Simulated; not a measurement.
**Geometry relaxation, with input and output: Pt (part 1 of 2)**

The run: geometry relaxation of Pt (P6₃/mmc, 4 atoms in the cell). Method and program: DFT PBE, scalar-relativistic, plane waves, PAW, no spin polarisation.

The structure was made by swapping elements on the sites of another compound; it need not be a known phase. It belongs to a series of runs on one base structure; here: Pd -> Pt on all its sites, cell and atoms relaxed.

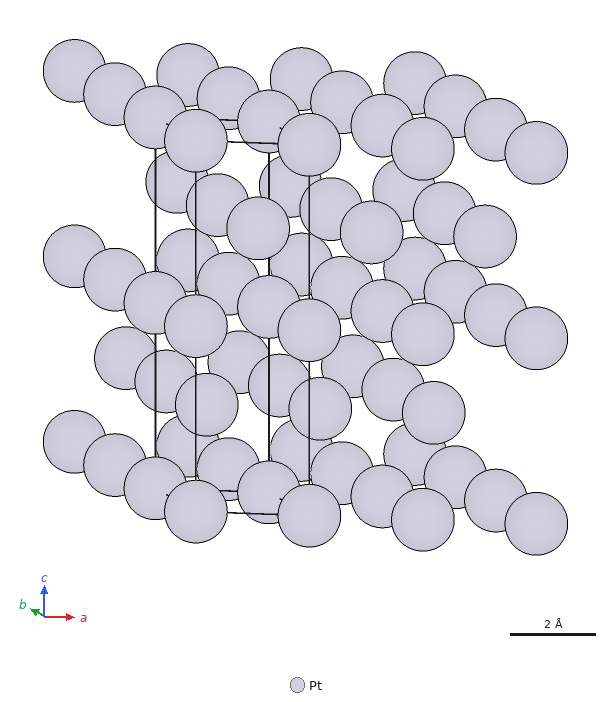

Fig. 1: The structure as given in the input (spheres-only view of the cell of the calculation, repeated 3 × 3 × 1, seen slightly off an axis). An atom can appear more than once, as a periodic image.

Input file:
```yaml
crystal:
  lattice:
    - [2.7389579826, 0.0, 0.0]
    - [-1.3694789913, 2.3720071928, 0.0]
    - [0.0, 0.0, 9.0441248816]
  atoms:
    - { symbol: Pt, position: [0.0, 0.0, 0.0] }
    - { symbol: Pt, position: [0.3333333333, 0.6666666667, 0.25] }
    - { symbol: Pt, position: [0.0, 0.0, 0.5] }
    - { symbol: Pt, position: [0.6666666667, 0.3333333333, 0.75] }
basis:
  ecutwfc: 420
kpoints:
  mp_grid: { grid: [12, 12, 2] }
hamiltonian:
  xc: pbe
scf:
  occupations: { method: gaussian, width: 0.1 }
output:
  forces: true
  stress: true
  eigenvalues: true
relax:
  adjacent_minimum: "off"
  f_tol: 0.05
  max_steps: 60
  cell: { stress_tol: 0.5 }
```

Run on 1 thread of Arm Neoverse N1, 16 GiB of memory available, shared host.

Launched with:
```bash
dft run input.yaml --threads 1 --pin off --max-ram 2560MiB --backend cpu --events-out ev --progress --plain --runs-dir out
```

Output:
```
Engine: dft, aarch64-unknown-linux-gnu
Pseudopotentials: kind: paw
Pseudopotential: Pt, paw, valence charge 18, recommended cutoff 420 eV (normal), Pt.paw
Functional definition: PBE
  parameter kappa = 0.804
  parameter beta = 0.06672455060314922
  exchange = pbe_x(kappa = kappa, mu = beta*pi^2/3)
  correlation = pbe_c(beta = beta)
Crystal: 4 atoms, lattice volume = 58.758 Å³
Basis set: ecut = 420 eV, 1165 PW (Γ), exchange–correlation on 40×40×128 points (8 copies of the dense FFT grid, shifted against one another)
Bands: 44, of which v1, the nominal top of the filled ones, is band 36 counted from 1 (35 counted from 0)
Symmetry: 24 space group operations
Space group: P63/mmc (ITA 194), of the structure as read, at distance tolerance 3.9e-5 Å
k-points: 38 of 288
Non-local potential: Pt, projectors of the file, l = 0: 3, l = 1: 2, l = 2: 2, l = 3: 1
PAW form: soft (Blöchl's): semilocal exchange-correlation on the pseudo side does not see the compensation charge
PAW one-centre angular grid: Pt, 590 points (default); XC on 64 Gauss nodes
Initial density: superposition of atomic densities (neutral atoms: chi_scale 0, normalization atom), corrected by the library's trained network
Initial wavefunctions: pseudopotential atomic-orbital guess
Functional: x = pbe(κ = 0.804, μ = 0.2195149727645171), c = pbe(β = 0.06672455060314922)
SCF iter   1: F=—  HF=-50091.702373 eV  |F-HF|=—  |Δ(HF+E_count)|=         —  Δρ=4.77e-3  dr2=2.74e-3  ethr=1.77e-3  ⟨swp⟩=6.2  Hψ=5922  notcnv=0  defer=13
preconditioner: auto → Kerker (q_TF=auto, 2.822 Å⁻¹)  [metal: Δε(μ)=0.040 eV  Ē_g=9.719 eV  σ=0.100 eV  W_gap=0.22  n_scr=26 (ndim 8)  ℏωp=30.6 eV  f_vac=0.000  D(μ)=7.13/eV (n_scr^D=96)]
SCF iter   2: F=—  HF=-50091.706567 eV  |F-HF|=—  |Δ(HF+E_count)|=   4.19e-3  Δρ=2.65e-3  dr2=9.10e-4  ethr=3.81e-6  ⟨swp⟩=2.6  Hψ=3138  notcnv=0  defer=15
SCF iter   3: F=—  HF=-50091.707665 eV  |F-HF|=—  |Δ(HF+E_count)|=   1.10e-3  Δρ=2.30e-4  dr2=1.23e-5  ethr=1.26e-6  ⟨swp⟩=2.1  Hψ=2156  notcnv=0  defer=15
SCF iter   4: F=—  HF=-50091.707661 eV  |F-HF|=—  |Δ(HF+E_count)|=   4.04e-6  Δρ=5.96e-5  dr2=1.36e-6  ethr=1.70e-8  ⟨swp⟩=2.1  Hψ=2245  notcnv=0  defer=15
SCF iter   5: F=—  HF=-50091.707661 eV  |F-HF|=—  |Δ(HF+E_count)|=   4.68e-7  Δρ=1.41e-5  dr2=1.02e-7  ethr=1.89e-9  ⟨swp⟩=2.1  Hψ=1885  notcnv=0  defer=15
SCF iter   6: F=-50091.707661 eV  HF=-50091.707661 eV  |F-HF|=1.38e-9  |Δ(HF+E_count)|=   2.28e-9  Δρ=2.35e-6  dr2=3.07e-9  ethr=1.39e-10  ⟨swp⟩=7.3  Hψ=5638  notcnv=0
SCF 1 converged in 6 iterations: F = -50091.707661 eV  dr2 = 3.07e-9
  greatest PAW one-centre occupation: 1.000 electrons in one spin orbital (limit 2), on the Pt atom at site 3 (counted from 0), in its partial waves of l = 0
relax step   1: F+E_penalty+E_count = -50091.70766150 eV  Δ(F+E_penalty+E_count) = +0.000e0 eV  max|allowed force component| = 9.252e-17 eV/Å  Δτ_max = 0.0000 Å  P = +19.437 GPa  Ω = 58.758 Å³  (6 SCF iters, dr2 threshold 1.00e-7 eV, accepted)
Crystal: 4 atoms, lattice volume = 67.048 Å³
Basis set: ecut = 420 eV, 1315 PW (Γ), exchange–correlation on 40×40×128 points (8 copies of the dense FFT grid, shifted against one another)
Initial density: handed on by an earlier stage of this run
Initial wavefunctions: those handed on with the density
iter 1 solved again at ethr=6.28e-5 eV; its pass at ethr=3.10e-3 eV (dr2=4.52e-2 eV) is discarded
SCF iter   1: F=—  HF=-50091.752682 eV  |F-HF|=—  |Δ(HF+E_count)|=         —  Δρ=9.54e-3  dr2=4.68e-2  ethr=6.28e-5  ⟨swp⟩=1.2  Hψ=7629  notcnv=0
preconditioner: auto → Kerker (q_TF=auto, 2.761 Å⁻¹)  [metal: Δε(μ)=0.020 eV  Ē_g=8.464 eV  σ=0.100 eV  W_gap=0.11  n_scr=26 (ndim 8)  ℏωp=28.7 eV  f_vac=0.000  D(μ)=8.77/eV (n_scr^D=134)]
SCF iter   2: F=—  HF=-50091.746285 eV  |F-HF|=—  |Δ(HF+E_count)|=   6.40e-3  Δρ=5.77e-3  dr2=1.60e-2  ethr=6.28e-5  ⟨swp⟩=1.0  Hψ=1672  notcnv=0
SCF iter   3: F=—  HF=-50091.743932 eV  |F-HF|=—  |Δ(HF+E_count)|=   2.35e-3  Δρ=6.63e-4  dr2=1.62e-4  ethr=2.23e-5  ⟨swp⟩=2.1  Hψ=2201  notcnv=0
SCF iter   4: F=—  HF=-50091.743963 eV  |F-HF|=—  |Δ(HF+E_count)|=   3.10e-5  Δρ=1.69e-4  dr2=1.22e-5  ethr=2.26e-7  ⟨swp⟩=2.8  Hψ=3103  notcnv=0
SCF iter   5: F=—  HF=-50091.743968 eV  |F-HF|=—  |Δ(HF+E_count)|=   4.72e-6  Δρ=4.57e-5  dr2=1.22e-6  ethr=1.70e-8  ⟨swp⟩=2.0  Hψ=2347  notcnv=0
SCF iter   6: F=-50091.743968 eV  HF=-50091.743968 eV  |F-HF|=1.03e-9  |Δ(HF+E_count)|=   2.00e-7  Δρ=1.51e-5  dr2=1.05e-7  ethr=5.56e-10  ⟨swp⟩=4.6  Hψ=5277  notcnv=0
SCF 2 converged in 6 iterations: F = -50091.743968 eV  dr2 = 1.05e-7
relax step   2: F+E_penalty+E_count = -50091.74396797 eV  Δ(F+E_penalty+E_count) = -3.631e-2 eV  max|allowed force component| = 1.665e-16 eV/Å  Δτ_max = 0.0000 Å  P = -13.425 GPa  Ω = 67.048 Å³  energy of the carried Pulay correction = -4.047e-3 eV  (6 SCF iters, dr2 threshold 4.00e-7 eV, accepted)
Crystal: 4 atoms, lattice volume = 63.401 Å³
Basis set: ecut = 420 eV, 1267 PW (Γ), exchange–correlation on 40×40×128 points (8 copies of the dense FFT grid, shifted against one another)
iter 1 solved again at ethr=1.15e-5 eV; its pass at ethr=3.10e-3 eV (dr2=8.25e-3 eV) is discarded
SCF iter   1: F=—  HF=-50091.933748 eV  |F-HF|=—  |Δ(HF+E_count)|=         —  Δρ=4.15e-3  dr2=8.55e-3  ethr=1.15e-5  ⟨swp⟩=1.2  Hψ=7015  notcnv=0
preconditioner: auto → Kerker (q_TF=auto, 2.787 Å⁻¹)  [metal: Δε(μ)=0.019 eV  Ē_g=8.951 eV  σ=0.100 eV  W_gap=0.11  n_scr=26 (ndim 8)  ℏωp=29.5 eV  f_vac=0.000  D(μ)=8.12/eV (n_scr^D=122)]
SCF iter   2: F=—  HF=-50091.932310 eV  |F-HF|=—  |Δ(HF+E_count)|=   1.44e-3  Δρ=2.44e-3  dr2=2.76e-3  ethr=1.15e-5  ⟨swp⟩=1.0  Hψ=1672  notcnv=0
SCF iter   3: F=—  HF=-50091.931806 eV  |F-HF|=—  |Δ(HF+E_count)|=   5.04e-4  Δρ=3.17e-4  dr2=3.01e-5  ethr=3.83e-6  ⟨swp⟩=2.0  Hψ=2287  notcnv=0
SCF iter   4: F=—  HF=-50091.931793 eV  |F-HF|=—  |Δ(HF+E_count)|=   1.29e-5  Δρ=6.57e-5  dr2=1.77e-6  ethr=4.18e-8  ⟨swp⟩=2.8  Hψ=3255  notcnv=0
iter 5 did not close the SCF: its close was put off for the readings that it lacked (scf_convergence_deferred on its scf_iter line)
SCF iter   5: F=-50091.931794 eV  HF=-50091.931794 eV  |F-HF|=1.40e-8  |Δ(HF+E_count)|=   3.24e-7  Δρ=1.96e-5  dr2=1.69e-7  ethr=2.45e-9  ⟨swp⟩=2.3  Hψ=2594  notcnv=0
SCF iter   6: F=-50091.931794 eV  HF=-50091.931794 eV  |F-HF|=2.91e-11  |Δ(HF+E_count)|=   3.02e-8  Δρ=4.85e-6  dr2=1.03e-8  ethr=2.35e-10  ⟨swp⟩=1.9  Hψ=5288  notcnv=0
SCF 3 converged in 6 iterations: F = -50091.931794 eV  dr2 = 1.03e-8
relax step   3: F+E_penalty+E_count = -50091.93179370 eV  Δ(F+E_penalty+E_count) = -1.878e-1 eV  max|allowed force component| = 7.401e-17 eV/Å  Δτ_max = 0.0000 Å  P = -2.229 GPa  Ω = 63.401 Å³  energy of the carried Pulay correction = -2.333e-3 eV  (6 SCF iters, dr2 threshold 4.00e-7 eV, accepted)
Crystal: 4 atoms, lattice volume = 62.724 Å³
Basis set: ecut = 420 eV, 1255 PW (Γ), exchange–correlation on 40×40×128 points (8 copies of the dense FFT grid, shifted against one another)
iter 1 solved again at ethr=4.57e-7 eV; its pass at ethr=3.10e-3 eV (dr2=3.29e-4 eV) is discarded
SCF iter   1: F=—  HF=-50091.936349 eV  |F-HF|=—  |Δ(HF+E_count)|=         —  Δρ=8.29e-4  dr2=2.85e-4  ethr=4.57e-7  ⟨swp⟩=1.2  Hψ=6915  notcnv=0
preconditioner: auto → Kerker (q_TF=auto, 2.792 Å⁻¹)  [metal: Δε(μ)=0.023 eV  Ē_g=9.058 eV  σ=0.100 eV  W_gap=0.13  n_scr=26 (ndim 8)  ℏωp=29.7 eV  f_vac=0.000  D(μ)=8.02/eV (n_scr^D=110)]
SCF iter   2: F=—  HF=-50091.936278 eV  |F-HF|=—  |Δ(HF+E_count)|=   7.10e-5  Δρ=4.79e-4  dr2=9.24e-5  ethr=3.95e-7  ⟨swp⟩=1.0  Hψ=1672  notcnv=0
SCF iter   3: F=—  HF=-50091.936263 eV  |F-HF|=—  |Δ(HF+E_count)|=   1.45e-5  Δρ=6.04e-5  dr2=1.13e-6  ethr=1.28e-7  ⟨swp⟩=2.1  Hψ=2255  notcnv=0
iter 4 did not close the SCF: its close was put off for the readings that it lacked (scf_convergence_deferred on its scf_iter line)
SCF iter   4: F=-50091.936264 eV  HF=-50091.936264 eV  |F-HF|=1.66e-9  |Δ(HF+E_count)|=   2.93e-7  Δρ=1.29e-5  dr2=6.75e-8  ethr=1.57e-9  ⟨swp⟩=2.8  Hψ=3291  notcnv=0
iter 5 did not close the SCF: its close was put off for the readings that it lacked (scf_convergence_deferred on its scf_iter line)
SCF iter   5: F=-50091.936264 eV  HF=-50091.936264 eV  |F-HF|=3.64e-10  |Δ(HF+E_count)|=   1.37e-8  Δρ=3.62e-6  dr2=6.10e-9  ethr=9.37e-11  ⟨swp⟩=2.0  Hψ=2320  notcnv=0
SCF iter   6: F=-50091.936264 eV  HF=-50091.936264 eV  |F-HF|=4.37e-11  |Δ(HF+E_count)|=   1.20e-9  Δρ=1.16e-6  dr2=5.69e-10  ethr=8.48e-12  ⟨swp⟩=1.0  Hψ=4184  notcnv=0
SCF 4 converged in 6 iterations: F = -50091.936264 eV  dr2 = 5.69e-10
relax step   4: F+E_penalty+E_count = -50091.93626372 eV  Δ(F+E_penalty+E_count) = -4.470e-3 eV  max|allowed force component| = 7.401e-17 eV/Å  Δτ_max = 0.0000 Å  P = +0.359 GPa  Ω = 62.724 Å³  energy of the carried Pulay correction = -2.003e-3 eV  (6 SCF iters, dr2 threshold 4.00e-7 eV, accepted)
Crystal: 4 atoms, lattice volume = 62.814 Å³
iter 1 solved again at ethr=1.43e-8 eV; its pass at ethr=3.10e-3 eV (dr2=1.03e-5 eV) is discarded
SCF iter   1: F=—  HF=-50091.936386 eV  |F-HF|=—  |Δ(HF+E_count)|=         —  Δρ=1.56e-4  dr2=7.27e-6  ethr=1.43e-8  ⟨swp⟩=3.1  Hψ=7200  notcnv=0
preconditioner: auto → Kerker (q_TF=auto, 2.791 Å⁻¹)  [metal: Δε(μ)=0.024 eV  Ē_g=9.045 eV  σ=0.100 eV  W_gap=0.13  n_scr=26 (ndim 8)  ℏωp=29.6 eV  f_vac=0.000  D(μ)=8.04/eV (n_scr^D=110)]
SCF iter   2: F=—  HF=-50091.936355 eV  |F-HF|=—  |Δ(HF+E_count)|=   3.05e-5  Δρ=8.15e-5  dr2=2.01e-6  ethr=1.01e-8  ⟨swp⟩=1.0  Hψ=1672  notcnv=0
iter 3 did not close the SCF: its close was put off for the readings that it lacked (scf_convergence_deferred on its scf_iter line)
SCF iter   3: F=-50091.936355 eV  HF=-50091.936355 eV  |F-HF|=1.17e-8  |Δ(HF+E_count)|=   3.28e-7  Δρ=1.24e-5  dr2=6.42e-8  ethr=2.79e-9  ⟨swp⟩=2.3  Hψ=2452  notcnv=0
iter 4 did not close the SCF: its close was put off for the readings that it lacked (scf_convergence_deferred on its scf_iter line)
SCF iter   4: F=-50091.936355 eV  HF=-50091.936355 eV  |F-HF|=6.11e-10  |Δ(HF+E_count)|=  1.46e-11  Δρ=2.12e-6  dr2=1.31e-9  ethr=8.92e-11  ⟨swp⟩=2.3  Hψ=2370  notcnv=0
iter 5 did not close the SCF: its close was put off for the readings that it lacked (scf_convergence_deferred on its scf_iter line)
SCF iter   5: F=-50091.936355 eV  HF=-50091.936355 eV  |F-HF|=7.28e-11  |Δ(HF+E_count)|=  6.11e-10  Δρ=6.43e-7  dr2=1.58e-10  ethr=1.82e-12  ⟨swp⟩=2.4  Hψ=2786  notcnv=0
SCF iter   6: F=-50091.936355 eV  HF=-50091.936355 eV  |F-HF|=0.00e0  |Δ(HF+E_count)|=  7.28e-11  Δρ=1.31e-7  dr2=7.37e-12  ethr=1.00e-12  ⟨swp⟩=1.0  Hψ=3496  notcnv=0
SCF 5 converged in 6 iterations: F = -50091.936355 eV  dr2 = 7.37e-12
relax step   5: F+E_penalty+E_count = -50091.93635472 eV  Δ(F+E_penalty+E_count) = -9.100e-5 eV  max|allowed force component| = 8.095e-17 eV/Å  Δτ_max = 0.0000 Å  P = +0.006 GPa  Ω = 62.814 Å³  energy of the carried Pulay correction = -2.047e-3 eV  (6 SCF iters, dr2 threshold 4.00e-7 eV, accepted)
Initial wavefunctions: pseudopotential atomic-orbital guess (no wavefunctions were taken with the density)
iter 1 solved again at ethr=2.52e-8 eV; its pass at ethr=3.10e-3 eV (dr2=1.82e-5 eV) is discarded
SCF iter   1: F=—  HF=-50091.937970 eV  |F-HF|=—  |Δ(HF+E_count)|=         —  Δρ=2.19e-4  dr2=3.17e-6  ethr=2.52e-8  ⟨swp⟩=3.3  Hψ=9693  notcnv=0
SCF iter   2: F=—  HF=-50091.937973 eV  |F-HF|=—  |Δ(HF+E_count)|=   2.61e-6  Δρ=1.13e-4  dr2=8.10e-7  ethr=4.40e-9  ⟨swp⟩=1.0  Hψ=1701  notcnv=0
iter 3 did not close the SCF: its close was put off for the readings that it lacked (scf_convergence_deferred on its scf_iter line)
SCF iter   3: F=-50091.937981 eV  HF=-50091.937981 eV  |F-HF|=4.76e-9  |Δ(HF+E_count)|=   8.68e-6  Δρ=4.26e-6  dr2=2.76e-9  ethr=1.12e-9  ⟨swp⟩=3.0  Hψ=3057  notcnv=0
iter 4 did not close the SCF: its close was put off for the readings that it lacked (scf_convergence_deferred on its scf_iter line)
SCF iter   4: F=-50091.937981 eV  HF=-50091.937981 eV  |F-HF|=8.73e-11  |Δ(HF+E_count)|=   5.41e-9  Δρ=5.74e-7  dr2=7.54e-11  ethr=3.83e-12  ⟨swp⟩=2.0  Hψ=2376  notcnv=0
iter 5 did not close the SCF: its close was put off for the readings that it lacked (scf_convergence_deferred on its scf_iter line)
SCF iter   5: F=-50091.937981 eV  HF=-50091.937981 eV  |F-HF|=4.37e-11  |Δ(HF+E_count)|=  1.02e-10  Δρ=1.24e-7  dr2=5.64e-12  ethr=1.00e-12  ⟨swp⟩=1.0  Hψ=1672  notcnv=0
iter 6 did not close the SCF: its close was put off for the readings that it lacked (scf_convergence_deferred on its scf_iter line)
SCF iter   6: F=-50091.937981 eV  HF=-50091.937981 eV  |F-HF|=7.28e-12  |Δ(HF+E_count)|=  3.64e-11  Δρ=1.32e-8  dr2=4.77e-14  ethr=1.00e-12  ⟨swp⟩=1.0  Hψ=1672  notcnv=0
SCF iter   7: F=-50091.937981 eV  HF=-50091.937981 eV  |F-HF|=1.46e-11  |Δ(HF+E_count)|=  1.46e-11  Δρ=3.66e-9  dr2=4.46e-15  ethr=1.00e-12  ⟨swp⟩=1.1  Hψ=3526  notcnv=0
SCF 6 converged in 7 iterations: F = -50091.937981 eV  dr2 = 4.46e-15
relax step   6: F+E_penalty+E_count = -50091.93798123 eV  Δ(F+E_penalty+E_count) = -1.627e-3 eV  max|allowed force component| = 7.170e-17 eV/Å  Δτ_max = 0.0000 Å  P = -0.021 GPa  Ω = 62.814 Å³  stress off target by 9.14e-2 GPa  SCF on the basis re-selected at this cell (its energy is not comparable with the rows above)  (7 SCF iters)
```

The PBE cell relaxation behind this (4 atoms in its input) took 49 s of wall time on one thread of Arm Neoverse N1. The machine was shared with other jobs. The program was a development build.
